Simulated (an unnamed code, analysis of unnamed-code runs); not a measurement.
# Formation energy and levels of the vacancy V_C (C site 1) in SiC (F-43m)

Wanted: the transition levels of a vacancy in SiC (F-43m), from a cell of 250 host atoms with 1 C taken out.

Program: the unnamed code. Level of theory: place-levels on LDA runs: charge-transition levels and formation energies with image-charge correction and potential alignment at the atomic sites. Results are calculated unless marked as measured.

**What experiment says.**

For SiC, cubic 3C zincblende (literature value), “Insight into the structural, elastic and electronic properties of a new orthorhombic 6O-SiC polytype” (2020, pmc:7200658) quotes earlier work: band gap (indirect gap) 2.4 eV [literature value; measurement temperature and method not stated].

### 1. Set-up

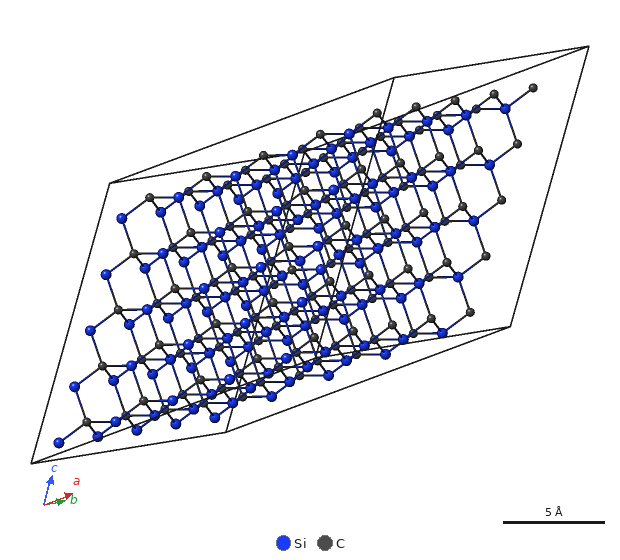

The starting structure, seen slightly off an axis (silicon blue, carbon dark grey).

The cell holds 249 atoms: 125 Si and 124 C. Cell: a = 15.305 Å, b = 15.305 Å, c = 15.305 Å, α = 60.0°, β = 60.0°, γ = 60.0°. It derives from SiC (space group F-43m). Nearest the centre at fractional (0.450, 0.450, 0.450): Si126 at 1.87 Å, Si134 at 1.87 Å, Si174 at 1.87 Å, Si125 at 1.87 Å, C135 at 3.06 Å, C175 at 3.06 Å, C127 at 3.06 Å, C78 at 3.06 Å.

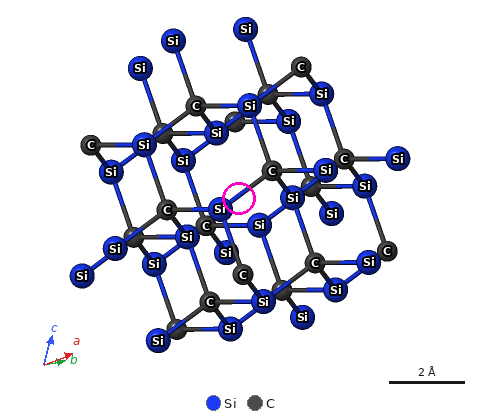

The atoms within 5 Å of the centre. A ring marks the centre wherever it is empty.

Known beforehand: the electronic dielectric constant, 7.01, and the static one, 10.34, computed on the host (DFPT, PBEsol, on the LDA cell), and a cell off the functional's own equilibrium shifts the ionic part.

The cell's shortest repeat is 15.3 Å.

### 2. The runs of each charge state

A transition level is the Fermi level at which two charge states cost the same, so each charge needs its own total energy, at its own relaxed structure.

Each atom starts 0.05 Å or so off its site in a random direction: a symmetric start keeps its symmetry, and would miss off-centre moves and Jahn–Teller distortions. Forces are taken at the zone centre alone. The cell holds 1 electron fewer than the neutral one, with a uniform background that keeps it neutral on the whole. The electron count is odd, so at least one spin is unpaired; this run locks the moment at 1 μB.

The sampling was tested on the host first: at the k-points planned (1x1x1 Gamma-centred) its energy lies 0.018 eV an atom from the dense-mesh value, under the bound of 0.02 eV set for this test; that bounds the host's error, not the defect's.

One of the inputs; charge, spin and start change from state to state.

The input, qp1_M1.relax_smeared/input.yaml:

```yaml
crystal:
  lattice:
    - [0.0, 2.16448637, 2.16448637]
    - [2.16448637, 0.0, 2.16448637]
    - [2.16448637, 2.16448637, 0.0]
  atoms:
    - { symbol: Si, position: [0.0, 0.0, 0.0] }
    - { symbol: C, position: [0.25, 0.25, 0.25] }
  supercell: [5, 5, 5]
  defects: [{ vacancy: 125 }]
total_charge: 1
basis:
  ecutwfc: 420
  xc_grid: 2
hamiltonian:
  xc: lda
kpoints:
  mp_grid: { grid: [1, 1, 1] }
magnetization:
  spin_polarized: true
  initial_magnetization: 1
  spin_locking: { lock_magnetization: hard }
scf:
  occupations: { method: fermi_dirac, width: 0.01 }
  max_iter: 100
output:
  forces: true
  charged_corrections: { epsilon: 7.01, static_epsilon: 10.34 }
relax:
  f_tol: 0.01
  max_steps: 80
  random_displacement: { amplitude: 0.05, seed: 7 }
checkpoint:
  write: "../qp1_M1.relax_smeared.run"
  compress: false
  write_wavefunctions: true
  write_every: 100000
```

Run with:

```bash
$ dft run input.yaml --threads 8 --pin off --max-ram 18841MiB --backend cpu --events-out ev --progress --plain --runs-dir out
```

The run of this state that the levels use, under LDA:

The input, qp1_M1.point/input.yaml:

```yaml
crystal:
  checkpoint: "../qp1_M1.relax_smeared.run"
  host: checkpoint
total_charge: 1
basis:
  ecutwfc: 420
  xc_grid: 2
hamiltonian:
  xc: lda
kpoints:
  mp_grid: { grid: [1, 1, 1] }
magnetization:
  spin_polarized: true
  initial_magnetization: 1
  spin_locking: { lock_magnetization: hard }
scf:
  occupations: { method: fermi_dirac, width: 0.01 }
  max_iter: 100
output:
  forces: true
  eigenvalues: true
  charged_corrections:
    epsilon: 7.01
    static_epsilon: 10.34
    defect_position: [0.45, 0.45, 0.45]
  eigenstates: { localisation: true }
  populations: true
  efg: {}
checkpoint:
  write: "../qp1_M1.point.run"
  compress: false
  write_wavefunctions: false
  write_every: 100000
```

Relaxations under LDA at the zone centre alone; times on 8 threads of Arm Neoverse V1, shared host:

```tsv
charge	moment (μB)	occupations	outcome	steps	largest displacement against the far atoms (Å)	time
+1	1	fermi-dirac	converged	9	0.13	11 min
0	0	fermi-dirac	converged	11	0.21	6.6 min
0	2	fermi-dirac	converged	9	0.10	11 min
```

Single points under LDA at the zone centre alone; times on 8 threads of Arm Neoverse V1, shared host:

```tsv
charge	moment (μB)	occupations	outcome	time
+1	1	fermi-dirac	converged	2.7 min
0	0	fermi-dirac	converged	67 s
0	2	fermi-dirac	converged	2.7 min
```

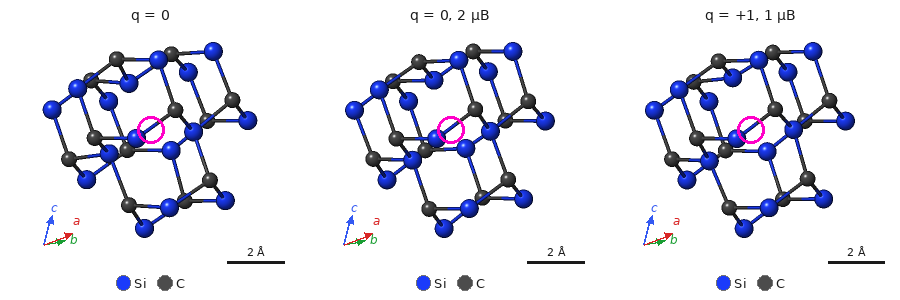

The structures near the centre after relaxation with LDA, by charge. A ring marks the centre wherever it is empty.

Distances (Å) from the ideal centre to the nearest atoms after relaxation with LDA:

```tsv
charge	moment (μB)	1.	2.	3.	4.	5.	6.
0	0	Si 1.83	Si 1.83	Si 1.83	Si 1.83	C 2.93	C 2.93
0	2	Si 1.91	Si 1.91	Si 1.91	Si 1.91	C 2.99	C 2.99
+1	1	Si 2.00	Si 2.00	Si 2.00	Si 2.00	C 3.05	C 3.05
```

### 3. place-levels, LDA

A charged cell interacts with its images and the background, and its potential has another zero than the host's. place-levels removes the first by a point-charge model, screened by the static dielectric constant since the ions have relaxed around the charge, and the second by comparing potentials at atoms far from the defect.

The host is a run of the defect-free crystal in the same cutoffs, grids and k-points, so that basis and sampling errors cancel in part in the differences. Its band edges come from a run of the primitive cell that searches the zone for them. Chemical potentials are energies per atom of C (diamond), run with the same functional and cutoff. Carbon is taken as diamond, which semilocal functionals can put about 0.1 eV an atom over graphite.

The input, levels.point.yaml:

```yaml
host:
  run: host.point.run
  levels_from: { run: edges.point.run }
states: [qp1_M1.point.run, q0.point.run, q0_M2.point.run]
geometry_from:
  qp1_M1.point.run: qp1_M1.relax_smeared.run
  q0.point.run: q0.relax_smeared.run
  q0_M2.point.run: q0_M2.relax_smeared.run
chemical_potentials:
  C:
    energy: -242.992617
    dataset: <sha256 of the dataset>
epsilon: 7.01
static_epsilon: 10.34
vertical:
  - { from: qp1_M1.point.run, to: qp1_M1.point_neutral.run }
```

Run with:

```bash
$ dft place-levels levels.point.yaml -- --threads 8 --pin off --max-ram 18841MiB
```

Numbers of over 12 decimals in the logs are rounded to 6 here.

What it wrote:

```text
[... repeated set-up lines and file paths are left out, and long positions are rounded to six places ...]
(+1/0) 1.321 eV above the valence edge, in the conduction band
formation energy of charge +1: +2.940 eV with the Fermi level at the valence edge
formation energy of charge 0: +4.261 eV with the Fermi level at the valence edge
vertical +1 to 0: no energy, since no alignment is typed
  the change from vertical[0].from (qp1_M1.point.run) to vertical[0].to (qp1_M1.point_neutral.run): by its potential at epsilon 7.01 it stands at 0.370 0.370 0.370, with an rms radius of about 8.7 Å (5.0 5.0 5.0 Å across the planes of the cell's vectors); [...]
  edges by lda of host.levels_from (edges.point.run), its mesh sampled to repeats of 33.67 Å (the valence edge -0.021 eV and the conduction edge -0.475 eV from those of the host's own run), gap 1.301 eV; the host is sampled to repeats of 15.31 Å
  the defect's cells are sampled to repeats of 15.31 Å, like sampling
  charge +1: -106284.1536 eV with its correction of +0.141 eV, at epsilon 10.34, aligned at sites: -0.0063 eV, mean over 83 atomic sites at or beyond 7.65 Å from the defect at [0.4500, 0.4500, 0.4500], with +0.000000 for the charge's moments and without [...]
  states[0] (qp1_M1.point.run): levels filled in part (TS 0.022 eV): its energy is of no whole electron's
  charge 0: +0.000 eV for its dipole among its images, +0.000 omitted
  charge 0: states[2] (q0_M2.point.run) stands 0.245 eV higher, with a moment of 2.00 μB against 0.00
  states[2] (q0_M2.point.run): levels filled in part (TS 0.017 eV): its energy is of no whole electron's
  of states[0] (qp1_M1.point.run): it parts from the run at its places by a charge that spreads by about 5 Å along one vector (2.2 Å or more is wide), by its potential at epsilon 7.01, taken for that of held ions (one typed too small widens it), where the [...]
  of states[1] (q0.point.run): its only k-point is the zone centre, where a defect's energies can be off by tenths of an eV or more: see "From the zone centre to a mesh" in the quickstart
  of states[2] (q0_M2.point.run): its only k-point is the zone centre, where a defect's energies can be off by tenths of an eV or more: see "From the zone centre to a mesh" in the quickstart
  vertical[0].from (qp1_M1.point.run): levels filled in part (TS 0.022 eV): its energy is of no whole electron's
  of vertical[0].from (qp1_M1.point.run): its only k-point is the zone centre, where a defect's energies can be off by tenths of an eV or more: see "From the zone centre to a mesh" in the quickstart; [...]
  vertical[0].to (qp1_M1.point_neutral.run): levels filled in part (TS 0.046 eV): its energy is of no whole electron's
  of vertical[0].to (qp1_M1.point_neutral.run): its only k-point is the zone centre, where a defect's energies can be off by tenths of an eV or more: see "From the zone centre to a mesh" in the quickstart
```

It took 1.1 s on 8 threads of Arm Neoverse V1, shared host.

Levels between the charges placed, in eV above the valence top:

```tsv
	gap (eV)	(+1/0)
LDA	1.30	1.32
```

Corrections by state:

```tsv
charge	moment (μB)	image terms and alignment (eV)	band filling (eV)	ε used	over the lowest of its charge, as the program ranks them, band filling apart (eV)
+1	1.0	0.141	-	10.34	0.000
0	0.0	0.000	-	-	0.000
0	2.0	0.000	-	-	0.245
```

The charged structures listed were also run neutral, and place-levels reads from each pair, by the potential or the spins, how wide the charge is by which they differ; that can be the carrier of either run.

```tsv
charge	rms radius (Å)	spread where it is widest against the cell (Å)	wide from (Å)	reading
+1	8.7	5.04	2.16	wide
```

The neutral runs of these pairs need not share the spin of the lowest neutral state, and very wide values only mean spread over the cell.

From the program's caveats on the states, each cut to its opening words:

- charge +1 (1 μB): it parts from the run at its places by a charge that spreads by about 5 Å along one vector (2.2 Å or more is wide), by its potential at epsilon 7.01, taken for [...]
- charge +1 (1 μB), 0, 0 (2 μB): its only k-point is the zone centre, where a defect's energies can be off by tenths of an eV or more

The host's formation energy from the elements is -0.262 eV per atom; it sets how far the chemical potentials can move.

Limit set by the element alone; other compounds of these elements are not counted. Chemical potentials from the elements' reference states: C 0.00 eV, Si -0.52 eV. Formation energies (C-rich), with the Fermi level at the valence top and at the conduction bottom (gap 1.30 eV):

```tsv
charge	at valence top (eV)	at conduction bottom (eV)	correction included (eV)
+1	2.94	4.24	0.14
0	4.26	4.26	0.00
```

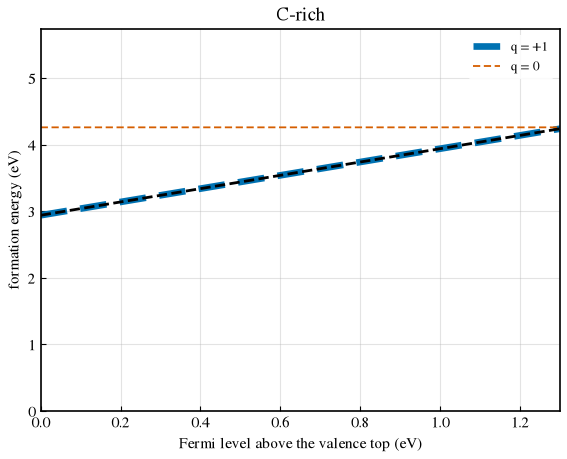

Formation energy against Fermi level; the thick line follows the lowest charge state.

Limit set by the element alone; other compounds of these elements are not counted. Chemical potentials from the elements' reference states: Si 0.00 eV, C -0.52 eV. Formation energies (Si-rich), with the Fermi level at the valence top and at the conduction bottom (gap 1.30 eV):

```tsv
charge	at valence top (eV)	at conduction bottom (eV)	correction included (eV)
+1	2.42	3.72	0.14
0	3.74	3.74	0.00
```

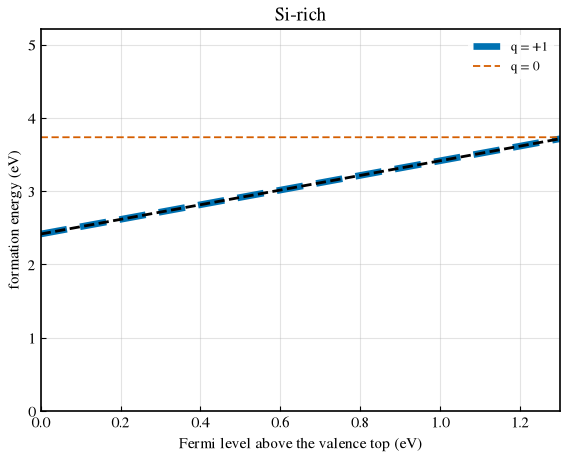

Formation energy against Fermi level; the thick line follows the lowest charge state.

Charge transition levels, in eV, zero at the valence-band top of the host:

```tsv
	conduction bottom	valence top
V_C (C site 1)	1.30	0.00
```

```tsv
	level	energy (eV)
V_C (C site 1)	(+1/0)	1.32
```

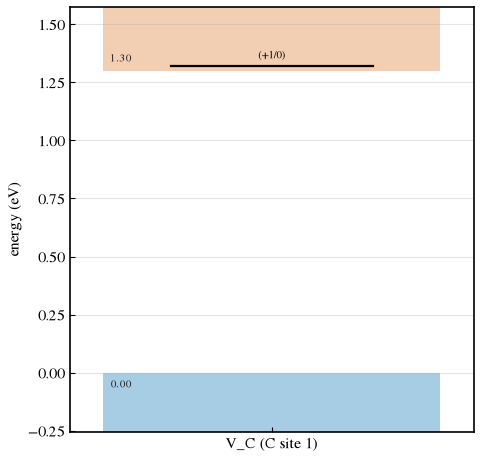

Charge transition levels. Shaded: valence and conduction bands.

### 4. Summary of results

```json
{
 "gap of the host": "1.30 eV (LDA)",
 "level (plus 1/0)": "1.32 eV above the valence top, past the conduction bottom",
 "lowest of the charges placed, just above the valence top (0.02 eV)": "+1",
 "lowest of the charges placed, just below the conduction bottom (0.02 eV)": "+1",
 "lowest formation energy at mid-gap of the charges run, C-rich": "3.59 eV",
 "lowest formation energy at mid-gap of the charges run, Si-rich": "3.07 eV"
}
```

In words: Of the charges placed (0 and +1), +1 is the lowest from 0.02 eV above the valence top to 0.02 eV below the conduction bottom, a gap of 1.30 eV. (+1/0) lies 0.02 eV from a band edge, less than the doubt on such levels. Charges above +1 and below 0 were not placed, so these runs say nothing of levels that involve them. States placed: +1 at 1 μB; 0 at 0 μB and 2 μB. Other spin states or structures, where not listed, weren't placed. What this leaves open: LDA makes the gap too small and tends to spread out bound carriers.

Computed beside measured:

```
                             quantity  measured              LDA
band gap (least gap of the host) (eV)       2.4  1.30 (-1.10 eV)
```

Measured values from pmc:7200658 (2020).

**Verdict.** The band gap is off by -1.10 eV: a clear miss. Local and semilocal functionals usually give gaps below the measured ones. Zero-point and thermal motion shift the measured gap.

[Logs are printed without paths, hosts, clocks, repeated set-up lines and the standing remarks that a program may print on its own settings, such as how far it seeks lower states.]

[Hosts, paths, dates, database ids (printed as entryN), source tags and the programs' standing remarks are cut or masked in the printed files.]

[Where a table of states has a column of steps, it counts the stored structures, which are thinned; the runs took as many ionic steps or more.]

[A defect's name tells the site on which it was built; relaxed atoms can leave that site.]

[For some hosts the program warned that the k-mesh of the response run may be too coarse for force constants and the static dielectric constant; such warnings are not shown here.]
